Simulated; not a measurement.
# Neighbours in Sb, shell by shell

Sb in the hexagonal space group P6₃/mmc; a = 3.316 Å and c = 5.493 Å. This is the relaxed structure, by PBEsol.

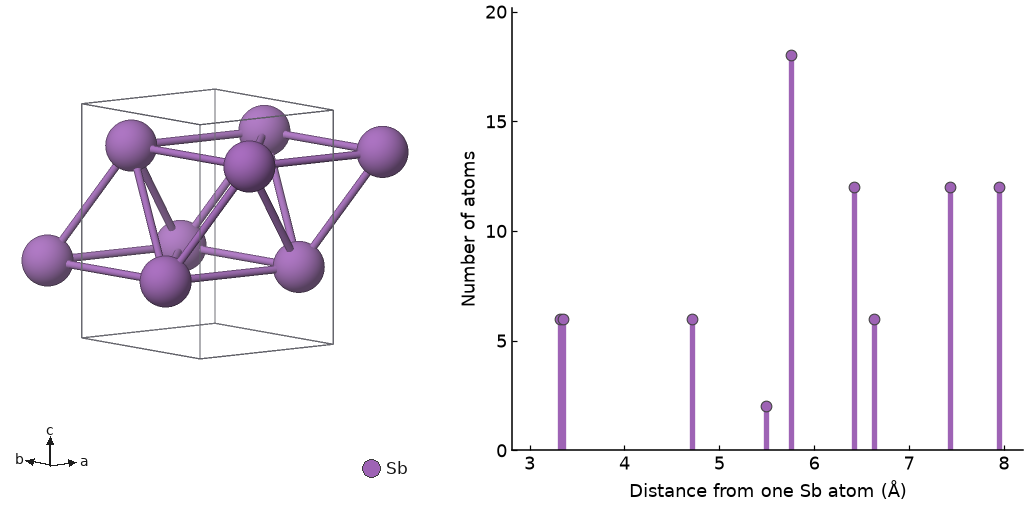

Counting outward from one Sb, the atoms come in shells: 6 Sb at 3.32 Å, 6 Sb at 3.35 Å, 6 Sb at 4.71 Å and 2 Sb at 5.49 Å. A pair distribution function has its peaks at these distances, each broadened by the atoms' motion.

```
distance (Å)  element  atoms
       3.316       Sb      6
       3.348       Sb      6
       4.712       Sb      6
       5.493       Sb      2
       5.756       Sb     18
       6.417       Sb     12
       6.632       Sb      6
       7.429       Sb     12
       7.948       Sb     12
```

Sb normally takes another structure (R3̄m).

The underlying crystal structure is not the ambient form of Sb, or its cell was measured under non-ambient conditions.

The run (cell relaxation, PBEsol, Sb, 2 atoms, k-mesh 15×15×8, cutoff 420 eV) took 4.8 s on 4 threads of Arm Neoverse V2, shared host.
